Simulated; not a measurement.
**Single-point calculation, with input and output: GdGa₃Cu**

GdGa₃Cu (I4mm, 5 atoms in the cell), computed with DFT PBE, scalar-relativistic, plane waves, PAW, spin-polarised.

The structure derives from an entry of the Crystallography Open Database. Figures and captions count atoms from 1; the log counts them from 0 in places.

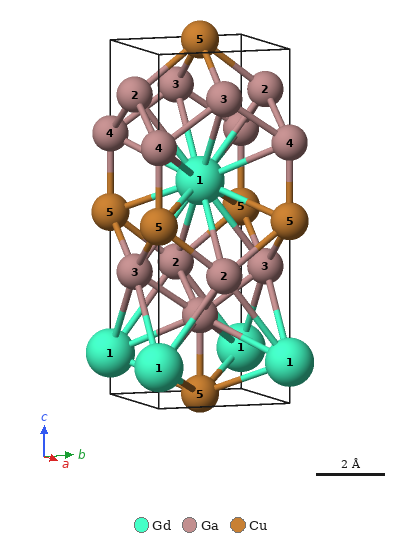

Figure 1. The structure as given in the input (ball-and-stick view of the cell 2 times as large as that of the calculation, set on its symmetry axes, seen slightly off an axis; atoms are numbered from 1 in the order of the input). An atom can appear more than once, as a periodic image.

### Input file
```yaml
crystal:
  lattice:
    - [-2.06634192, 2.06634192, 5.28384548]
    - [2.06634192, -2.06634192, 5.28384548]
    - [2.06634192, 2.06634192, -5.28384548]
  atoms:
    - { symbol: Gd, position: [0.11609, 0.11609, 0.0], spin: 7.0 }
    - { symbol: Ga, position: [0.86627, 0.36627, 0.5] }
    - { symbol: Ga, position: [0.36627, 0.86627, 0.5] }
    - { symbol: Ga, position: [0.7359, 0.7359, 0.0] }
    - { symbol: Cu, position: [0.5141, 0.5141, 0.0] }
basis:
  ecutwfc: 420
kpoints:
  mp_grid: { grid: [6, 6, 6] }
hamiltonian:
  xc: pbe
scf:
  occupations: { method: gaussian, width: 0.1 }
  lower_state_search: "off"
output:
  forces: true
  stress: true
  eigenvalues: true
  populations: true
  hubbard: { sites: [{ species: Gd, l: f }] }
magnetization:
  spin_polarized: true
```

Hardware: 8 threads of Arm Neoverse V1, 24 GiB of memory available, shared host.

Run as:
```bash
dft run input.yaml --threads 8 --pin off --max-ram 14336MiB --backend cpu --events-out ev --progress --plain --runs-dir out
```

### The program's output
```
basis.fft_grid_basis auto: the FFT boxes are laid along the combinations [[1, 0, 1], [0, 1, 1], [0, 0, 1]] of the cell's own vectors, 4.133, 4.133 and 6.038 Å long. The dense box has 30×30×45 points. Along the cell's own vectors, as sized, it would have 45×45×45, 2.25 times as many. Of the 8 symmetry operations that the crystal satisfies within crystal.symmetry.tolerance (time reversal apart; of a slab, those that keep its plane) the dense box along the cell's own vectors carries 8, and the one as laid loses 6 of those. basis.fft_grid_basis: typed keeps the cell's own vectors: state it where this run's energies or levels are differenced outside the engine with another run's, or held beside a run that keeps those vectors.
Gd: projections on atomic orbitals take those of the free atom [Kr 4d10] 4f7 5s2 5p6 5d1 6s2, of charge +0.00 (hamiltonian.pseudopotentials.projection_atoms); the dataset's partial waves leave at most 2.5e-4 of an orbital's norm unspanned inside its sphere
Engine: dft, aarch64-unknown-linux-gnu
Pseudopotentials: kind: paw
Pseudopotential: Gd, paw, valence charge 18, recommended cutoff 420 eV (normal), Gd.paw
Pseudopotential: Ga, paw, valence charge 13, recommended cutoff 420 eV (normal), Ga.paw
Pseudopotential: Cu, paw, valence charge 19, recommended cutoff 420 eV (normal), Cu.paw
Functional definition: PBE
  parameter kappa = 0.804
  parameter beta = 0.06672455060314922
  exchange = pbe_x(kappa = kappa, mu = beta*pi^2/3)
  correlation = pbe_c(beta = beta)
Crystal: 5 atoms, lattice volume = 90.243 Å³
Basis set: ecut = 420 eV, 1741 PW (Γ), FFT grids on a1+a3, a2+a3, a3, exchange–correlation on 60×60×90 points (8 copies of the dense FFT grid, shifted against one another)
Bands: 50, of which v1, the nominal top of the filled ones, is band 38 counted from 1 (37 counted from 0)
Symmetry: 8 space group operations
Space group: I4mm (ITA 107), of the structure as read, at distance tolerance 4.5e-5 Å
Magnetic group: BNS 107.227 (UNI 887), of the structure as read, at distance tolerance 4.5e-5 Å
k-points: 30 of 216 (time reversal used)
Non-local potential: Gd, projectors of the file, l = 0: 3, l = 1: 2, l = 2: 2, l = 3: 3
Non-local potential: Ga, projectors of the file, l = 0: 2, l = 1: 2, l = 2: 3, l = 3: 1
Non-local potential: Cu, projectors of the file, l = 0: 3, l = 1: 2, l = 2: 3, l = 3: 1
PAW form: soft (Blöchl's): semilocal exchange-correlation on the pseudo side does not see the compensation charge
PAW one-centre angular grid: Gd, 590 points (default); XC on 64 Gauss nodes
PAW one-centre angular grid: Ga, 590 points (default); XC on 64 Gauss nodes
PAW one-centre angular grid: Cu, 590 points (default); XC on 64 Gauss nodes
Initial density: superposition of atomic densities (chi_scale 0.1, normalization cell, long waves kept (reshape's long-wave potential 0.00 eV rms))
Starting moments: Σ|m| = 7 μB on 1 of 5 sites
Initial wavefunctions: pseudopotential atomic-orbital guess
Functional: x = pbe(κ = 0.804, μ = 0.2195149727645171), c = pbe(β = 0.06672455060314922)
SCF iter   1: F=—  HF=-27323.793486 eV  |F-HF|=—  |Δ(HF+E_count)|=         —  Δρ=6.36e-1 (↑4.41e-1 ↓6.36e-1)  dr2=1.04e3  dr2_m=2.48e1  M=0.941 μB ∫|m|=1.166 μB  β_m=0.02  ethr=3.10e-3  ⟨swp⟩=6.3  Hψ=9867  notcnv=0
Mixer restart at iter 1: flushing history
preconditioner: auto → Kerker (q_TF=auto, 2.651 Å⁻¹)  [metal: Δε(μ)=0.013 eV  Ē_g=12.228 eV  σ=0.100 eV  W_gap=0.07  n_scr=32 (ndim 8)  ℏωp=31.8 eV  f_vac=0.000  D(μ)=5.98/eV (n_scr^D=76)]
spin=Collinear: Kerker preconditioning applied to the charge; magnetization (m = ρ↑ − ρ↓) channel mixes plain (no charge-response kernel on spin).
SCF iter   2: F=—  HF=-27308.825702 eV  |F-HF|=—  |Δ(HF+E_count)|=    1.50e1  Δρ=1.81e-1 (↑1.68e-1 ↓1.81e-1)  dr2=3.10e1  dr2_m=1.70e1  M=7.107 μB ∫|m|=7.301 μB  β_m=0.83  ethr=3.10e-3  ⟨swp⟩=3.4  Hψ=6362  notcnv=0  defer=203
Mixer restart at iter 2: flushing history
SCF iter   3: F=—  HF=-27305.188577 eV  |F-HF|=—  |Δ(HF+E_count)|=    3.64e0  Δρ=7.31e-2 (↑4.27e-2 ↓7.31e-2)  dr2=2.99e0  dr2_m=1.89e0  M=7.067 μB ∫|m|=7.364 μB  β_m=0.21  ethr=3.10e-3  ⟨swp⟩=3.6  Hψ=7716  notcnv=0  defer=146
Mixer restart at iter 3: flushing history
SCF iter   4: F=—  HF=-27304.890789 eV  |F-HF|=—  |Δ(HF+E_count)|=   2.98e-1  Δρ=5.61e-2 (↑3.30e-2 ↓5.61e-2)  dr2=1.93e0  dr2_m=1.13e0  M=7.025 μB ∫|m|=7.300 μB  β_m=0.12  ethr=3.10e-3  ⟨swp⟩=2.0  Hψ=3912  notcnv=0  defer=234
Mixer restart at iter 4: flushing history
spin-set hold released at iteration 4 (site moments contracting): the magnetisation degrees of freedom join the quasi-Newton model from the next iteration; the mixer history was flushed
SCF iter   5: F=—  HF=-27305.599184 eV  |F-HF|=—  |Δ(HF+E_count)|=   7.08e-1  Δρ=3.94e-2 (↑2.71e-2 ↓3.94e-2)  dr2=1.14e0  dr2_m=7.23e-1  M=6.965 μB ∫|m|=7.200 μB  β_m=0.30  ethr=2.53e-3  ⟨swp⟩=2.0  Hψ=3692  notcnv=0  defer=240
SCF iter   6: F=—  HF=-27308.426594 eV  |F-HF|=—  |Δ(HF+E_count)|=    2.83e0  Δρ=4.06e-2 (↑1.75e-2 ↓4.06e-2)  dr2=1.45e0  dr2_m=3.43e-1  M=7.079 μB ∫|m|=7.324 μB  β_m=0.31  ethr=1.50e-3  ⟨swp⟩=2.8  Hψ=6421  notcnv=0  defer=149
SCF iter   7: F=—  HF=-27308.697102 eV  |F-HF|=—  |Δ(HF+E_count)|=   2.71e-1  Δρ=1.87e-2 (↑8.50e-3 ↓1.87e-2)  dr2=4.90e-1  dr2_m=4.98e-2  M=7.052 μB ∫|m|=7.269 μB  β_m=0.50  ethr=1.50e-3  ⟨swp⟩=2.6  Hψ=5060  notcnv=0  defer=152
SCF iter   8: F=—  HF=-27308.670067 eV  |F-HF|=—  |Δ(HF+E_count)|=   2.70e-2  Δρ=9.14e-3 (↑5.61e-3 ↓9.14e-3)  dr2=1.91e-1  dr2_m=5.34e-3  M=7.032 μB ∫|m|=7.250 μB  β_m=0.61  ethr=6.45e-4  ⟨swp⟩=2.0  Hψ=3756  notcnv=0  defer=190
SCF iter   9: F=—  HF=-27308.639098 eV  |F-HF|=—  |Δ(HF+E_count)|=   3.10e-2  Δρ=1.00e-3 (↑1.00e-3 ↓9.75e-4)  dr2=4.38e-3  dr2_m=1.41e-4  M=6.987 μB ∫|m|=7.210 μB  β_m=0.80  ethr=2.51e-4  ⟨swp⟩=2.0  Hψ=4590  notcnv=0  defer=214
SCF iter  10: F=—  HF=-27308.641678 eV  |F-HF|=—  |Δ(HF+E_count)|=   2.58e-3  Δρ=9.21e-4 (↑5.98e-4 ↓9.21e-4)  dr2=2.27e-3  dr2_m=1.14e-4  M=6.977 μB ∫|m|=7.200 μB  β_m=0.78  ethr=5.77e-6  ⟨swp⟩=2.0  Hψ=5443  notcnv=0  defer=214
SCF iter  11: F=—  HF=-27308.641223 eV  |F-HF|=—  |Δ(HF+E_count)|=   4.55e-4  Δρ=5.66e-4 (↑5.04e-4 ↓5.66e-4)  dr2=9.15e-4  dr2_m=7.87e-6  M=6.973 μB ∫|m|=7.195 μB  β_m=0.73  ethr=2.98e-6  ⟨swp⟩=2.0  Hψ=4790  notcnv=0  defer=214
SCF iter  12: F=—  HF=-27308.641073 eV  |F-HF|=—  |Δ(HF+E_count)|=   1.50e-4  Δρ=4.84e-4 (↑1.54e-4 ↓4.84e-4)  dr2=2.51e-4  dr2_m=5.64e-5  M=6.978 μB ∫|m|=7.198 μB  β_m=0.68  ethr=1.20e-6  ⟨swp⟩=2.1  Hψ=4964  notcnv=0  defer=214
SCF iter  13: F=—  HF=-27308.641074 eV  |F-HF|=—  |Δ(HF+E_count)|=   5.48e-7  Δρ=1.36e-4 (↑1.36e-4 ↓1.28e-4)  dr2=6.21e-5  dr2_m=2.54e-7  M=6.975 μB ∫|m|=7.196 μB  β_m=0.69  ethr=3.31e-7  ⟨swp⟩=2.0  Hψ=4985  notcnv=0  defer=214
SCF iter  14: F=—  HF=-27308.641065 eV  |F-HF|=—  |Δ(HF+E_count)|=   8.69e-6  Δρ=3.87e-5 (↑2.60e-5 ↓3.87e-5)  dr2=4.43e-6  dr2_m=1.40e-7  M=6.977 μB ∫|m|=7.196 μB  β_m=0.74  ethr=8.17e-8  ⟨swp⟩=2.0  Hψ=4709  notcnv=0  defer=214
SCF iter  15: F=—  HF=-27308.641066 eV  |F-HF|=—  |Δ(HF+E_count)|=   7.15e-7  Δρ=4.68e-5 (↑4.31e-5 ↓4.68e-5)  dr2=6.21e-6  dr2_m=1.90e-8  M=6.976 μB ∫|m|=7.196 μB  β_m=0.74  ethr=5.83e-9  ⟨swp⟩=2.0  Hψ=5038  notcnv=0  defer=214
SCF iter  16: F=—  HF=-27308.641065 eV  |F-HF|=—  |Δ(HF+E_count)|=   5.80e-7  Δρ=3.13e-5 (↑1.13e-5 ↓3.13e-5)  dr2=1.48e-6  dr2_m=1.09e-7  M=6.977 μB ∫|m|=7.197 μB  β_m=0.72  ethr=5.83e-9  ⟨swp⟩=2.0  Hψ=4795  notcnv=0  defer=214
SCF iter  17: F=—  HF=-27308.641065 eV  |F-HF|=—  |Δ(HF+E_count)|=   2.25e-7  Δρ=9.14e-6 (↑5.23e-6 ↓9.14e-6)  dr2=2.02e-7  dr2_m=4.55e-9  M=6.977 μB ∫|m|=7.196 μB  β_m=0.62  ethr=1.95e-9  ⟨swp⟩=1.3  Hψ=3216  notcnv=0  defer=214
iter 18 met the thresholds in force, and the SCF goes on: an eigenvalue changes by 0.65 meV, over its tolerance of 0.50 meV (output.eigenvalues, Limitations)
SCF iter  18: F=-27308.641065 eV  HF=-27308.641065 eV  |F-HF|=8.69e-9  |Δ(HF+E_count)|=   4.01e-8  Δρ=3.04e-6 (↑2.80e-6 ↓3.04e-6)  dr2=2.50e-8  dr2_m=3.81e-10  M=6.977 μB ∫|m|=7.196 μB  β_m=0.81  ethr=1.32e-10  ⟨swp⟩=11.2  Hψ=12871  notcnv=0
SCF iter  19: F=-27308.641065 eV  HF=-27308.641065 eV  |F-HF|=2.52e-9  |Δ(HF+E_count)|=   1.55e-9  Δρ=1.07e-6 (↑9.62e-7 ↓1.07e-6)  dr2=2.28e-9  dr2_m=4.81e-11  M=6.977 μB ∫|m|=7.196 μB  ethr=3.28e-11  ⟨swp⟩=2.0  Hψ=9070  notcnv=0
SCF 1 converged in 19 iterations: F = -27308.641065 eV  dr2 = 2.28e-9
  greatest PAW one-centre occupation: 1.000 electrons in one spin orbital (limit 2), on the Cu atom at site 4 (counted from 0), in its partial waves of l = 0
```

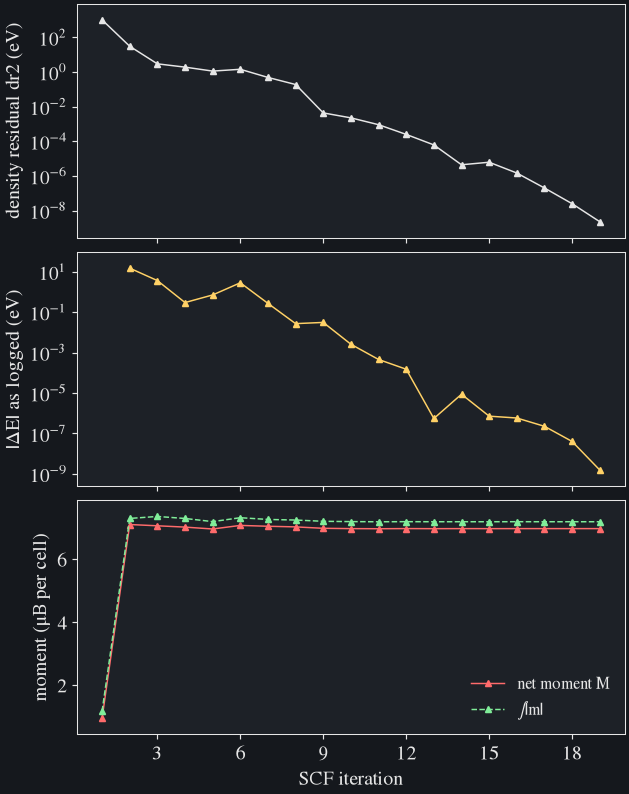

Figure 2. Convergence of the self-consistent field: density residual dr2, size of the energy change and magnetic moment against the SCF iteration. The residual falls almost steadily, with no more than small rises. The net moment goes from 0.9 to 7.0 μB per cell.

```
SCF converged after 19 iterations
an eigenvalue changed by more than its tolerance at an iteration that met the thresholds in force, so the SCF went on 1 time: the last check found none over its tolerance
Magnetization: 6.9767 μB (41.4884 up, 34.5116 down)
Absolute magnetization: 7.1923 μB (∫|ρ↑−ρ↓|, with the PAW one-centre terms)
Spin contamination: 0.0799 ħ² per cell (⟨S²⟩ above its minimum at these occupations)
Per-site moments (μB) at R_I (Å): [(6.956774342820369, 1.2848026270170898), (-0.01710660552773304, 1.024450490785821), (-0.017106605527733187, 1.024450490785821), (-0.015134302018468984, 0.9668644651577998), (0.00024204952268169614, 0.9668644651577998)]
Free energy (F): -27308.641065 eV
Harris-Foulkes:  -27308.641065 eV  (|F-HF|=2.52e-9)
Internal energy: -27308.632024 eV  (E = F + TS)
E sigma→0 (E₀):  -27308.636544 eV
Entropy (-TS):   -0.009041 eV (-1.808 meV/atom)
Fermi energy:    13.080071 eV
--- Per-component energies (eV) ---
  E_band       = -435.622808
  E_kinetic    = 1051.066859
  E_local      = -12004.692094  (includes V_loc(G=0)·N_el)
  E_nonlocal   = 1947.695325
  E_hartree    = 5446.885608
  E_xc         = -532.964162
  E_vxc        = -546.277927  (∫ρ·V_xc dr)
  E_paw        = -14072.122065  (= ΣΔE_a)
  E_vpaw       = -1777.184569  (= ΣTr[D̂ρ^β])
  E_aug_tail   = -0.000060  (compensation charges beyond the density's cutoff)
  E_ewald      = -9144.501434
  E_smearing   = -0.009041  (= −TS)
  E_closure    = -0.000000  (closes the sum)
  Σ components = -27308.641065   (vs F -27308.641065, Δ=0.00e0)
--- Forces (eV/Å), atoms counted from 1 ---
  atom   1  Gd    -0.00000000    -0.00000000    -0.08664171
  atom   2  Ga     0.00000000    -0.00000000     1.17339629
  atom   3  Ga     0.00000000     0.00000000     1.17339629
  atom   4  Ga    -0.00000000     0.00000000    -1.39770972
  atom   5  Cu    -0.00000000    -0.00000000    -0.86243840
  max |Σ_I F_I| component: 2.75e-6 eV/Å
--- Stress (GPa, compression-positive) ---
        2.175768      -0.000000       0.000000
       -0.000000       2.175768      -0.000000
        0.000000      -0.000000       2.601466
  P = ⅓ Tr σ = 2.3177 GPa (23.177 kbar)
--- Band table (eV; the first three rows and the last of 60) ---
  k-point 0 ↑: bands = ["-99.9218", "-57.3294", "-57.2642", "-57.2642", "-32.0919", "-9.6036", "-9.4563", "-9.4563", "-2.0882", "-2.0700", "-2.0415", "-2.0415", "-1.9582", "-1.8894", "-1.7293", "-1.7293", "-1.6900", "-1.6764", "-1.6556", "-1.5855", "-1.5637", "-1.5637", "-1.5394", "2.2069", "7.8938", "8.4213", "8.4753", "8.4753", "8.4844", "8.4912", "8.4912", "8.5128", "9.1707", "9.2557", "9.4393", "9.4393", "9.9407", "10.1553", "11.3576", "11.3576", "11.5441", "13.2428", "15.0877", "15.3146", "15.3146", "16.0330", "16.6211", "17.1368", "17.1368", "18.8181"]
  k-point 1 ↑: bands = ["-99.9218", "-57.3294", "-57.2643", "-57.2643", "-32.0902", "-9.5973", "-9.4846", "-9.4801", "-2.1126", "-2.0551", "-2.0322", "-1.9612", "-1.9567", "-1.8680", "-1.7786", "-1.7303", "-1.7004", "-1.6947", "-1.6498", "-1.6480", "-1.5605", "-1.5535", "-1.5117", "2.7083", "7.8953", "8.0412", "8.4491", "8.4723", "8.4771", "8.4927", "8.4979", "8.5719", "8.6062", "8.9985", "9.5642", "9.7116", "9.9374", "10.0143", "10.3906", "11.3910", "12.3753", "12.8351", "14.4602", "15.4735", "15.8689", "16.1320", "16.9681", "17.1554", "17.4911", "18.4089"]
  k-point 2 ↑: bands = ["-99.9218", "-57.3294", "-57.2643", "-57.2643", "-32.0869", "-9.5861", "-9.5329", "-9.5274", "-2.1142", "-2.0724", "-2.0148", "-1.9590", "-1.9005", "-1.8516", "-1.8114", "-1.7952", "-1.6963", "-1.6887", "-1.6599", "-1.6333", "-1.5655", "-1.5609", "-1.4700", "4.1146", "6.9032", "7.5098", "8.4013", "8.4657", "8.4742", "8.4833", "8.5070", "8.5254", "8.5657", "8.9006", "9.5766", "9.8427", "9.8584", "9.9883", "10.2100", "10.8696", "11.5235", "11.6559", "14.4445", "15.7594", "16.0712", "16.2303", "16.7965", "17.7829", "18.8297", "19.3086"]
  k-point 29 ↓: bands = ["-99.9122", "-57.3264", "-57.2523", "-57.2523", "-29.0260", "-7.4056", "-7.2084", "-7.2084", "-2.0930", "-2.0864", "-2.0485", "-2.0485", "-1.9670", "-1.8871", "-1.7362", "-1.7362", "-1.6978", "-1.6819", "-1.6604", "-1.5903", "-1.5718", "-1.5718", "-1.5423", "2.8109", "5.8659", "9.0357", "9.5421", "9.6793", "9.6793", "9.9265", "11.1759", "11.1759", "11.5657", "13.1258", "13.5309", "13.5465", "13.6179", "13.6179", "13.6873", "13.8018", "13.8018", "14.3033", "14.9728", "14.9728", "15.3469", "16.9451", "16.9501", "17.1127", "18.6389", "18.6389"]
--- Löwdin populations: 5 sites ---
  site symbol       q [e]    m [muB]
     0     Gd     17.5486     7.1032
     1     Ga     13.3012    -0.0372
     2     Ga     13.3012    -0.0372
     3     Ga     13.3905    -0.0434
     4     Cu     18.3001    -0.0022
  spilling = 0.002083 (of n_electrons = 76.000000)
--- Occupation matrices: 1 shell (Löwdin-built; ε = 2.00e-2, provisional) ---
  Gd0 f_4F: site group C4v (4mm)
  Gd0 f_4F up     Tr n = 6.9939  λ = 0.999 0.999 0.999 0.999 0.999 0.999 0.999  [7× z3 0.14 E(0.57)]
  Gd0 f_4F dn     Tr n = 0.1604  λ = 0.010 0.010 0.021 0.021 0.030 0.030 0.039  [7× z3 0.14 E(0.57)]
  Tr n, λ and their labels are of the run-group-symmetrised matrices; stabiliser: 8 of 16 elements of G0×{1,Θ} (closed), max defect 4.0e-15 at τ = 4.2e-3
```

### File populations.tsv
```
# site	symbol	l	j	q_up	q_dn
# orbitals = lowdin
# n_electrons = 76.000000
# spilling = 0.002083
# projection_atom_Gd: [Kr 4d10] 4f7 5s2 5p6 5d1 6s2
0	Gd	0_5S	-	0.976024	0.979099
0	Gd	0_6S	-	0.177476	0.165245
0	Gd	1_5P	-	2.988243	2.981503
0	Gd	2_5D	-	1.190292	0.936409
0	Gd	3_4F	-	6.993898	0.160443
1	Ga	0_4S	-	0.546564	0.562693
1	Ga	1_4P	-	1.094195	1.115358
1	Ga	2_3D	-	4.991268	4.991142
2	Ga	0_4S	-	0.546564	0.562693
2	Ga	1_4P	-	1.094195	1.115358
2	Ga	2_3D	-	4.991268	4.991142
3	Ga	0_4S	-	0.523246	0.535200
3	Ga	1_4P	-	1.162883	1.194656
3	Ga	2_3D	-	4.987425	4.987050
4	Cu	0_3S	-	0.993280	0.993217
4	Cu	0_4S	-	0.308575	0.317086
4	Cu	1_3P	-	2.997880	2.997849
4	Cu	2_3D	-	4.849227	4.843013
```

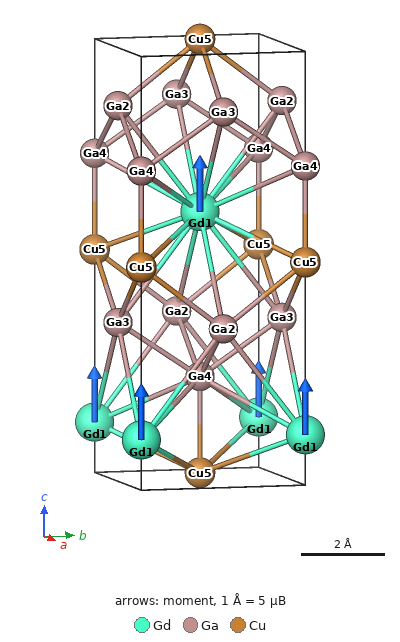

Figure 3. Magnetic moments of the sites as blue arrows (ball-and-stick view of the cell 2 times as large as that of the calculation, set on its symmetry axes, seen slightly off an axis; atoms are numbered from 1 in the order of the input); small moments hardly show. The run is collinear, so the axis drawn is arbitrary. Site moments: Gd1 (6.96 μB). They are counted near the atoms and needn't add up to the moment of the cell.

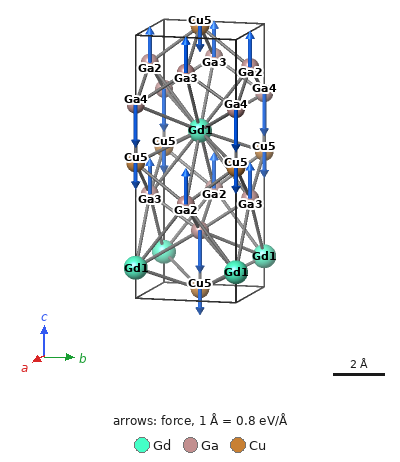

Figure 4. Forces on the atoms as blue arrows (ball-and-stick view of the cell 2 times as large as that of the calculation, set on its symmetry axes, seen slightly off an axis; atoms are numbered from 1 in the order of the input); the smallest are left out. The largest act on Ga4 (1.40 eV/Å); Ga2, Ga3 (1.17 eV/Å); Cu5 (0.86 eV/Å). The geometry is not a stationary point of this energy.

### Summary

```json
{"quantity": "outcome", "value": "converged"}
{"quantity": "space group (tolerance 0.01 Å)", "value": "I4mm (107)"}
{"quantity": "electrons treated", "value": "76"}
{"quantity": "free energy", "value": "−27308.6411 eV"}
{"quantity": "Fermi energy", "value": "13.080 eV"}
{"quantity": "gap on the k-point mesh", "value": "none (metallic)"}
{"quantity": "net moment of the cell", "value": "6.98 μB"}
{"quantity": "integrated absolute moment", "value": "7.19 μB"}
{"quantity": "pressure", "value": "2.32 GPa"}
{"quantity": "largest force (length of the vector)", "value": "1.398 eV/Å"}
{"quantity": "wall time", "value": "9.1 s (CPU time 68 s)"}
{"quantity": "peak memory", "value": "0.66 GiB"}
```

### Notes

The electronic state found may not be the lowest one.
